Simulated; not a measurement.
Geometry relaxation of Ga3N3O (part 1 of 4)

Ga3N3O (slab, 7 atoms in the cell), computed with DFT PBE, scalar-relativistic, plane waves, PAW, PAW set soft_1, spin-polarised.

The structure derives from a Materials Project entry. The input holds or restrains some coordinates. Forces given for the steps count only the free coordinates. Figures and captions count atoms from 1; the log counts them from 0 in places.

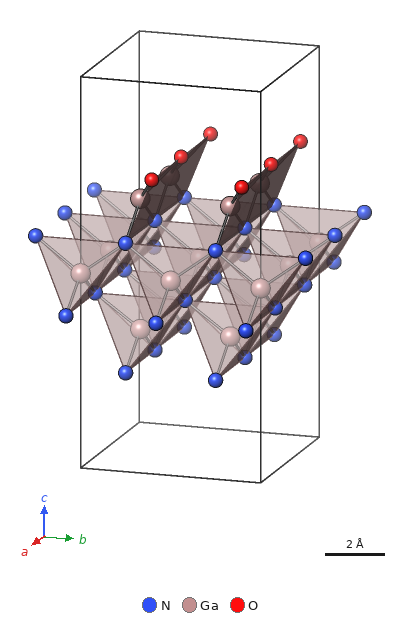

*The starting structure (polyhedral view of the 2 × 2 repeat of the cell, with the vacuum cut short, seen slightly off an axis; polyhedra are completed across the faces of the cell). An atom can appear more than once, as a periodic image.*

## Results in brief

```json
{"quantity": "outcome", "value": "converged under the restraints of the input"}
{"quantity": "electrons treated", "value": "60"}
{"quantity": "free energy", "value": "−13064.3990 eV"}
{"quantity": "work function, top face", "value": "7.69 eV"}
{"quantity": "work function, bottom face", "value": "7.42 eV"}
{"quantity": "Fermi energy", "value": "−1.492 eV"}
{"quantity": "gap on the k-point mesh", "value": "0.01 eV"}
{"quantity": "net moment of the cell", "value": "2.00 μB"}
{"quantity": "integrated absolute moment", "value": "2.15 μB"}
{"quantity": "final volume", "value": "219.54 Å³"}
{"quantity": "work function (upper face)", "value": "7.69 eV"}
{"quantity": "largest force (length of the vector) at the end, held atoms and coordinates included", "value": "1.972 eV/Å"}
{"quantity": "hardware", "value": "2 threads of Intel Xeon (Granite Rapids), 32 GiB of memory available, shared host"}
{"quantity": "wall time", "value": "70 s (CPU time 2.3 min)"}
{"quantity": "peak memory", "value": "0.77 GiB"}
```

## Input file
```yaml
crystal:
  lattice:
    - [3.2165072845, 0.0, 0.0]
    - [0.0, 3.2165072845, 0.0]
    - [0.0, 0.0, 21.2198072894]
  atoms:
    - { symbol: "N", position: [0.0, 0.5, 0.1885031257] }
    - { symbol: Ga, position: [0.5, 0.5, 0.2420948968] }
    - { symbol: "N", position: [0.5, 0.0, 0.295686668] }
    - { symbol: Ga, position: [0.0, 0.0, 0.3470972838] }
    - { symbol: "N", position: [0.0, 0.5, 0.402997064] }
    - { symbol: Ga, position: [0.5, 0.5, 0.4580535137] }
    - { symbol: O, position: [0.875, 0.75, 0.506490491], spin: 2.0 }
basis:
  ecutwfc: 420
kpoints:
  mp_grid: { grid: [8, 8, 1] }
hamiltonian:
  xc: pbe
  pseudopotentials: { kind: paw, paw: { folder: soft_1 } }
scf:
  occupations: { method: gaussian, width: 0.05 }
output:
  forces: true
  eigenvalues: true
  populations: true
magnetization:
  spin_polarized: true
relax:
  adjacent_minimum: "off"
  f_tol: 0.025
  max_steps: 16
  constraints: [{ sites: [0, 1, 2, 3, 4, 5] }, { sites: [6], fix: xy }]
efield:
  axis: 3
  dipole_correction: true
  ramp_width: 0.04
```

Run as:
```bash
dft run input.yaml --threads 2 --pin off --max-ram 6144MiB --backend cpu --events-out ev --progress --plain --runs-dir out
```

## Log
```
Engine: dft, x86_64-unknown-linux-gnu
Pseudopotentials: kind: paw
Pseudopotential: N, paw, valence charge 5, recommended cutoff 420 eV (normal), [file]
Pseudopotential: Ga, paw, valence charge 13, recommended cutoff 420 eV (normal), [file]
Pseudopotential: O, paw, valence charge 6, recommended cutoff 420 eV (normal), [file]
Functional definition: PBE
  parameter kappa = 0.804
  parameter beta = 0.06672455060314922
  exchange = pbe_x(kappa = kappa, mu = beta*pi^2/3)
  correlation = pbe_c(beta = beta)
Crystal: 7 atoms, lattice volume = 219.538 Å³
Basis set: ecut = 420 eV, 4303 PW (Γ), exchange–correlation on 48×48×288 points (8 copies of the dense FFT grid, shifted against one another)
Bands: 38, of which v1, the nominal top of the filled ones, is band 30 counted from 1 (29 counted from 0)
Symmetry: 1 space group operations
k-points: 34 of 64 (time reversal used)
Non-local potential: N, projectors of the file, l = 0: 2, l = 1: 2, l = 2: 1
Non-local potential: Ga, projectors of the file, l = 0: 2, l = 1: 2, l = 2: 3, l = 3: 1
Non-local potential: O, projectors of the file, l = 0: 2, l = 1: 2, l = 2: 1
PAW form: soft (Blöchl's): semilocal exchange-correlation on the pseudo side does not see the compensation charge
PAW one-centre angular grid: N, 110 points (default); XC on 64 Gauss nodes
PAW one-centre angular grid: Ga, 590 points (default); XC on 64 Gauss nodes
PAW one-centre angular grid: O, 110 points (default); XC on 64 Gauss nodes
Initial density: superposition of atomic densities (neutral atoms: chi_scale 0, normalization atom)
Starting moments: Σ|m| = 2 μB on 1 of 7 sites
Initial wavefunctions: pseudopotential atomic-orbital guess
Functional: x = pbe(κ = 0.804, μ = 0.2195149727645171), c = pbe(β = 0.06672455060314922)
```
